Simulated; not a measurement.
# Run report: Th₄H₈S, molecular dynamics (part 3 of 3)

Th₄H₈S (slab, 13 atoms in the cell); DFT PBE, scalar-relativistic, plane waves, PAW, no spin polarisation; cutoff 420 eV, 2×2×1 k-mesh, Fermi–Dirac smearing of 0.1 eV. The structure derives from an entry of the Crystallography Open Database. The input holds or restrains some coordinates. It belongs to a series of runs on one base structure; here: dynamics from the start.

Geometry of the input (Å; fractional positions):
```
5.7983  0.0000  0.0000
-2.8991  5.8057  0.0000
0.0000  0.0000  17.3956
Th 0.0000  0.0000  0.0575
H  0.6835  0.9301  0.1406
H  0.2461  0.9300  0.1407
Th 0.2911  0.5824  0.1657
H  0.3699  0.3260  0.0755
H  0.9561  0.3254  0.0757
Th 0.6315  0.2634  0.1701
H  0.3109  0.2862  0.2365
H  0.9751  0.2859  0.2363
Th 0.9660  0.9317  0.2447
H  -0.0446  0.5834  0.2262
H  0.6282  0.5838  0.2259
S  0.4590  0.9175  0.2884
```

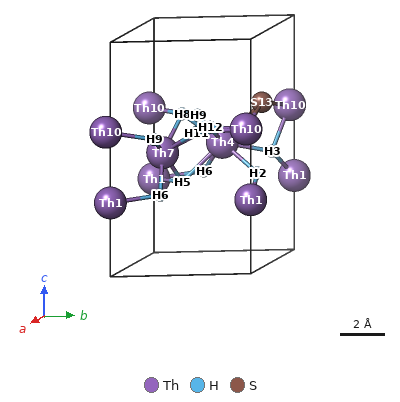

*The geometry at step 109 of the log (ball-and-stick view of the cell of the calculation, with the vacuum cut short, seen slightly off an axis; atoms are numbered from 1 in the order of the input).*

## Trajectory as extended XYZ, continued
```
13
Lattice="5.7983 0.0000 0.0000 -2.8991 5.8057 0.0000 0.0000 0.0000 17.3956" Properties=species:S:1:pos:R:3:forces:R:3 step=27 time_fs=13.5 energy=-53967.33343 temperature=283.5
Th    0.0000    0.0000    1.0000    0.1271   0.2638   0.1557
H     1.3891    5.4287    2.5645   -0.2212  -0.0282  -0.2753
H    -1.3314    5.3463    2.5227    0.1538   0.0756  -0.1739
Th    0.0072    3.3779    2.9031    0.8547  -0.0598  -0.0439
H     1.3551    1.8126    1.1346   -0.1569   0.0996   0.1859
H     4.7469    2.0152    1.3161   -0.3547  -0.3251  -0.0913
Th    2.8857    1.5139    2.9434   -0.1927  -0.0719  -0.1381
H     1.0690    1.7793    4.4393   -0.1249  -0.1485  -0.4589
H     4.7382    1.6833    4.1580    0.2607   0.1917   0.0659
Th    2.9017    5.4523    4.2691    0.2928  -0.0039   0.0146
H    -2.0133    3.5041    3.4849   -0.2394   0.0734   0.4462
H     2.0252    3.3993    3.8557   -0.0974   0.1471   0.0680
S     0.0825    5.3406    4.9949   -0.3019  -0.2137   0.2451
13
Lattice="5.7983 0.0000 0.0000 -2.8991 5.8057 0.0000 0.0000 0.0000 17.3956" Properties=species:S:1:pos:R:3:forces:R:3 step=41 time_fs=20.5 energy=-53967.38238 temperature=325.4
Th    0.0000    0.0000    1.0000    0.0642   0.2027   0.2780
H     1.2849    5.4195    2.5016    0.0879   0.0076  -0.2087
H    -1.2635    5.3563    2.4543    0.0380   0.0905  -0.0425
Th    0.0134    3.3760    2.9139    0.0932  -0.0552  -0.6748
H     1.3675    1.8588    1.1763   -0.3106   0.0086   0.0408
H     4.5890    1.8661    1.2542   -0.0295   0.0808   0.0814
Th    2.8788    1.5056    2.9351    0.1274   0.4014   0.0579
H     1.0589    1.7745    4.3319   -0.1235  -0.1247  -0.1976
H     4.7617    1.9181    4.1859   -0.0095  -0.5036   0.2416
Th    2.9036    5.4747    4.2762    0.0446   0.1613  -0.3501
H    -2.0459    3.5821    3.4887   -0.0901  -0.0975   0.2780
H     1.9054    3.4962    3.8535    0.5823  -0.1104   0.1734
S     0.1195    5.3434    4.9879   -0.4745  -0.0615   0.3227
13
Lattice="5.7983 0.0000 0.0000 -2.8991 5.8057 0.0000 0.0000 0.0000 17.3956" Properties=species:S:1:pos:R:3:forces:R:3 step=54 time_fs=27.0 energy=-53967.35463 temperature=322.4
Th    0.0000    0.0000    1.0000   -0.0395   0.1573   0.2144
H     1.2072    5.4117    2.3573    0.0284  -0.0124   0.0234
H    -1.1817    5.3978    2.3676   -0.0711  -0.0678   0.0227
Th    0.0195    3.3742    2.9230   -0.1836   0.0970  -0.4734
H     1.2594    1.9101    1.2394   -0.1451   0.0127   0.0239
H     4.4225    1.7447    1.2191    0.2493   0.2005  -0.0114
Th    2.8726    1.4984    2.9273    0.5119   0.6433   0.1218
H     1.0013    1.7210    4.1464    0.0123   0.0283   0.1502
H     4.7925    1.9578    4.2998   -0.1436  -0.4931   0.0097
Th    2.9054    5.4963    4.2824   -0.0706   0.2389  -0.2742
H    -2.1046    3.6110    3.6072    0.5338  -0.3577  -0.0486
H     1.9812    3.5385    3.9088   -0.0648  -0.4400  -0.0574
S     0.1482    5.3450    4.9854   -0.6175  -0.0070   0.2989
13
Lattice="5.7983 0.0000 0.0000 -2.8991 5.8057 0.0000 0.0000 0.0000 17.3956" Properties=species:S:1:pos:R:3:forces:R:3 step=68 time_fs=34.0 energy=-53967.28920 temperature=300.6
Th    0.0000    0.0000    1.0000   -0.1588   0.1025   0.1118
H     1.1310    5.3967    2.2060   -0.0776  -0.0344   0.1407
H    -1.1231    5.4132    2.2817   -0.1330  -0.1668   0.0783
Th    0.0260    3.3723    2.9322   -0.0167   0.1336  -0.2423
H     1.0846    1.9677    1.3162    0.2416  -0.0993  -0.0809
H     4.3462    1.6972    1.1766    0.3138   0.1808  -0.0342
Th    2.8666    1.4916    2.9189    0.7032   0.6332   0.0607
H     0.9451    1.6690    4.0060    0.1587   0.0495   0.3480
H     4.7731    1.7963    4.4191    0.0044   0.0119  -0.4024
Th    2.9074    5.5205    4.2888    0.0257  -0.7437  -0.2461
H    -1.9770    3.5115    3.7353   -0.0679   0.0272   0.0667
H     2.0541    3.4148    3.9549   -0.3025  -0.0531  -0.0408
S     0.1712    5.3467    4.9869   -0.6910  -0.0415   0.2404
13
Lattice="5.7983 0.0000 0.0000 -2.8991 5.8057 0.0000 0.0000 0.0000 17.3956" Properties=species:S:1:pos:R:3:forces:R:3 step=81 time_fs=40.5 energy=-53967.14396 temperature=226.7
Th    0.0000    0.0000    1.0000   -0.3237  -0.0180   0.1095
H     1.0346    5.3712    2.1104    0.0608   0.0329  -0.0047
H    -1.1189    5.3668    2.2348   -0.0812  -0.0022   0.2027
Th    0.0322    3.3708    2.9405    0.0458   0.0922  -0.2955
H     1.0095    1.9819    1.3559    0.4351  -0.1928  -0.1907
H     4.3976    1.7308    1.1294    0.1094   0.1968   0.1706
Th    2.8622    1.4863    2.9108    0.7588   0.4193  -0.1701
H     0.9515    1.6429    4.0112    0.1302   0.1173   0.3297
H     4.7475    1.6410    4.3791   -0.0242   0.4752  -0.4182
Th    2.9093    5.5424    4.2944    0.2050  -1.7302  -0.1446
H    -1.8718    3.4118    3.8828   -0.5550   0.2030   0.1015
H     2.0089    3.2706    3.9846   -0.0712   0.4571   0.0830
S     0.1841    5.3477    4.9916   -0.6898  -0.0507   0.2268
13
Lattice="5.7983 0.0000 0.0000 -2.8991 5.8057 0.0000 0.0000 0.0000 17.3956" Properties=species:S:1:pos:R:3:forces:R:3 step=95 time_fs=47.5 energy=-53967.26927 temperature=334.9
Th    0.0000    0.0000    1.0000   -0.3724  -0.0082   0.1946
H     0.9494    5.3584    2.0017    0.0702   0.1027  -0.1140
H    -1.1557    5.3134    2.2736   -0.1184   0.1377   0.2542
Th    0.0391    3.3692    2.9493   -0.5010  -0.0952  -0.2328
H     1.1087    1.9240    1.3246    0.1927   0.0202  -0.0626
H     4.5105    1.8547    1.1512    0.0136   0.0825   0.2512
Th    2.8586    1.4812    2.9015    0.5416   0.5645  -0.1297
H     1.0138    1.6696    4.1628   -0.0147   0.1923   0.1413
H     4.7214    1.6574    4.1555    0.2483   0.2225  -0.0371
Th    2.9118    5.5637    4.3004    0.1677  -1.8478  -0.0598
H    -1.9550    3.3874    4.0733    0.1030   0.1862  -0.2840
H     1.9329    3.2940    4.0422    0.2617   0.3482  -0.1050
S     0.1887    5.3484    5.0002   -0.5921   0.0943   0.1837
13
Lattice="5.7983 0.0000 0.0000 -2.8991 5.8057 0.0000 0.0000 0.0000 17.3956" Properties=species:S:1:pos:R:3:forces:R:3 step=109 time_fs=54.5 energy=-53967.25397 temperature=363.4
Th    0.0000    0.0000    1.0000   -0.1995   0.3093   0.3859
H     0.8826    5.3906    1.8371   -0.1632   0.0880  -0.1115
H    -1.2528    5.3160    2.4296   -0.1691   0.1053   0.1107
Th    0.0456    3.3674    2.9581   -0.0727   0.4805  -0.2729
H     1.2978    1.8635    1.2521   -0.2483   0.0684  -0.0853
H     4.6361    2.0164    1.2815   -0.0855  -0.2411  -0.0032
Th    2.8561    1.4770    2.8915    0.5521   0.6630   0.2281
H     1.0744    1.7801    4.3842   -0.1162   0.0437  -0.2044
H     4.7960    1.7645    3.9117    0.0908  -0.4988   0.5391
Th    2.9149    5.5824    4.3067    0.2835  -1.3172   0.0081
H    -2.0132    3.4460    4.1531    0.4189   0.0344  -0.3688
H     1.9584    3.4776    4.0508    0.1501  -0.0539  -0.3489
S     0.1847    5.3506    5.0121   -0.4410   0.3185   0.1232
13
Lattice="5.7983 0.0000 0.0000 -2.8991 5.8057 0.0000 0.0000 0.0000 17.3956" Properties=species:S:1:pos:R:3:forces:R:3 step=122 time_fs=61.0 energy=-53967.17787 temperature=346.5
Th    0.0000    0.0000    1.0000   -0.1750   0.4289   0.6006
H     0.7569    5.4580    1.6278   -0.2034   0.0055  -0.1149
H    -1.4066    5.3622    2.6181    0.1575   0.0021  -0.4094
Th    0.0517    3.3666    2.9662    0.4266   0.9170  -0.1439
H     1.3934    1.8297    1.1504   -0.3169  -0.0107   0.0102
H     4.7181    2.0756    1.4057   -0.2860  -0.4876  -0.3615
Th    2.8547    1.4742    2.8821    0.7673   0.6828   0.3841
H     1.0890    1.9076    4.5197   -0.0863  -0.1511  -0.4347
H     4.8981    1.6992    3.8747   -0.4675  -0.0969   0.3856
Th    2.9184    5.5981    4.3128    0.5625  -1.0171   0.5477
H    -1.9115    3.5186    4.0814    0.1095  -0.1335  -0.1520
H     2.0424    3.6345    3.9204   -0.1555  -0.4803  -0.3289
S     0.1747    5.3568    5.0253   -0.3329   0.3408   0.0173
13
Lattice="5.7983 0.0000 0.0000 -2.8991 5.8057 0.0000 0.0000 0.0000 17.3956" Properties=species:S:1:pos:R:3:forces:R:3 step=136 time_fs=68.0 energy=-53967.19226 temperature=386.7
Th    0.0000    0.0000    1.0000   -0.4918   0.1281   0.4836
H     0.5360    5.5354    1.3436    0.0667  -0.0779   0.0131
H    -1.5017    5.4156    2.6483    0.4575  -0.0804  -0.4868
Th    0.0594    3.3673    2.9748    0.3372   0.4854  -0.7940
H     1.3668    1.7921    1.0491   -0.1132   0.0548   0.2666
H     4.6951    1.9438    1.4008   -0.1348  -0.1039  -0.2063
Th    2.8545    1.4723    2.8721    0.5683   0.5895  -0.0216
H     1.0676    1.9796    4.4890    0.0005  -0.3327  -0.2384
H     4.8192    1.6163    3.9980   -0.2884   0.7091   0.0410
Th    2.9235    5.6136    4.3208    0.4655  -1.3977   0.6378
H    -1.7807    3.5509    3.9484   -0.7479  -0.0261   0.3426
H     2.0939    3.6255    3.6408    0.1276  -0.0985   0.1085
S     0.1586    5.3684    5.0403   -0.2472   0.1501  -0.1461
13
Lattice="5.7983 0.0000 0.0000 -2.8991 5.8057 0.0000 0.0000 0.0000 17.3956" Properties=species:S:1:pos:R:3:forces:R:3 step=149 time_fs=74.5 energy=-53967.15654 temperature=390.6
Th    0.0000    0.0000    1.0000   -0.6939  -0.3650  -0.0501
H     0.3444    5.5808    1.0800    0.2435  -0.0627   0.3100
H    -1.4191    5.4334    2.5069    0.1782  -0.1471   0.3884
Th    0.0673    3.3689    2.9818   -0.5463   0.4559  -0.8242
H     1.2865    1.7842    1.0563   -0.0114   0.2643   0.3373
H     4.6091    1.7741    1.3083   -0.0193   0.4721   0.0787
Th    2.8555    1.4715    2.8625    0.4991   0.3409  -0.4524
H     1.0477    1.9195    4.3592    0.1092  -0.1858   0.0940
H     4.6464    1.7751    4.1532    0.5454  -0.0254   0.1090
Th    2.9292    5.6261    4.3296    0.0554  -1.0934  -0.2124
H    -1.9034    3.5656    3.9306   -0.1056   0.0144   0.1243
H     2.1725    3.5695    3.4032   -0.0728   0.3855   0.3214
S     0.1397    5.3817    5.0529   -0.1814  -0.0540  -0.2241
13
Lattice="5.7983 0.0000 0.0000 -2.8991 5.8057 0.0000 0.0000 0.0000 17.3956" Properties=species:S:1:pos:R:3:forces:R:3 step=163 time_fs=81.5 energy=-53966.92725 temperature=261.6
Th    0.0000    0.0000    1.0000   -0.4575  -0.1424   0.2767
H     0.2395    5.6045    0.9241    0.2960  -0.0032   0.4448
H    -1.2645    5.3896    2.4814   -0.4031  -0.0992   0.2445
Th    0.0750    3.3717    2.9881   -0.9420   0.3527  -0.4633
H     1.1860    1.8832    1.2077   -0.0420   0.1359   0.1165
H     4.5130    1.7731    1.2314    0.2317   0.3480   0.1099
Th    2.8576    1.4715    2.8511    0.8728   0.5452  -0.2253
H     1.0722    1.7888    4.2505    0.1201   0.3475   0.2205
H     4.6597    1.9519    4.3521    0.3944  -0.4427  -0.2523
Th    2.9356    5.6378    4.3391   -0.2874  -1.0770  -0.2584
H    -2.0829    3.5789    3.9710    0.6180  -0.1375  -0.0784
H     2.2231    3.6622    3.2706   -0.2876   0.2791   0.1384
S     0.1161    5.3958    5.0637   -0.1134  -0.1065  -0.2736
13
Lattice="5.7983 0.0000 0.0000 -2.8991 5.8057 0.0000 0.0000 0.0000 17.3956" Properties=species:S:1:pos:R:3:forces:R:3 step=176 time_fs=88.0 energy=-53966.95673 temperature=295.0
Th    0.0000    0.0000    1.0000   -0.4171   0.4041   0.8031
H     0.2622    5.6236    0.9575    0.2605   0.0062   0.3743
H    -1.2644    5.3135    2.5613   -0.4899   0.1597  -0.0909
Th    0.0807    3.3750    2.9931   -1.1077   0.3315  -0.1947
H     1.0826    2.0260    1.3947    0.1890  -0.3393  -0.3750
H     4.5106    1.9175    1.2056    0.3185  -0.0042   0.1288
Th    2.8612    1.4724    2.8397    0.9853   0.6569  -0.0553
H     1.1412    1.7857    4.2377   -0.0154   0.3419   0.2508
H     4.8376    1.9512    4.4482   -0.0408  -0.3491  -0.3950
Th    2.9413    5.6469    4.3476   -0.0571  -1.0945  -0.0511
H    -2.0320    3.5441    3.9836    0.2578  -0.0578  -0.0549
H     2.1706    3.8643    3.2059    0.0991  -0.0777  -0.0447
S     0.0921    5.4081    5.0704    0.0178   0.0223  -0.2953
13
Lattice="5.7983 0.0000 0.0000 -2.8991 5.8057 0.0000 0.0000 0.0000 17.3956" Properties=species:S:1:pos:R:3:forces:R:3 step=190 time_fs=95.0 energy=-53967.00021 temperature=341.5
Th    0.0000    0.0000    1.0000   -0.5718   0.5746   1.0567
H     0.4048    5.6393    1.1558    0.1761  -0.1716   0.0788
H    -1.4586    5.2916    2.6126    0.1271   0.1470  -0.2278
Th    0.0849    3.3793    2.9983   -0.7215   0.3919  -0.2233
H     1.0579    2.0377    1.4382    0.3724  -0.4354  -0.5087
H     4.6355    2.0780    1.2366   -0.0124  -0.2485   0.1312
Th    2.8671    1.4747    2.8270    0.9438   0.6830   0.1576
H     1.2157    1.9239    4.3311   -0.0349  -0.0030   0.1025
H     5.0049    1.8198    4.3813   -0.6033   0.3283  -0.3268
Th    2.9476    5.6549    4.3571    0.4627  -1.1935   0.3450
H    -1.8820    3.4808    3.9799   -0.5193   0.0616   0.1063
H     2.1490    4.0571    3.1086    0.2361  -0.2596  -0.3141
S     0.0658    5.4220    5.0735    0.1448   0.1250  -0.3775
```

## Key numbers

```tsv
quantity	value
outcome	finished
mean temperature over the second half	341 K
trajectory	190 steps, 95 fs
ensemble	nvt_nose_hoover
temperature in the input	500.0 K
time step	0.5 fs
electrons treated	62
potential energy (free energy of the electrons) (last step)	−53967.0002 eV
Fermi energy (last step)	1.784 eV
largest force (length of the vector) (last step), held atoms and coordinates included	1.332 eV/Å
hardware	1 thread of Arm Neoverse V2, 24 GiB of memory available, shared host
wall time	12 min
peak memory	0.74 GiB
```

The input asks for low accuracy. Spin–orbit coupling is left out, which matters for Th. The k-point mesh may be coarse for a cell of this size, so the results may not be converged. So short a trajectory is not equilibrated. The mean temperature stays far from the 500 K of the thermostat over the second half: the run isn't equilibrated.
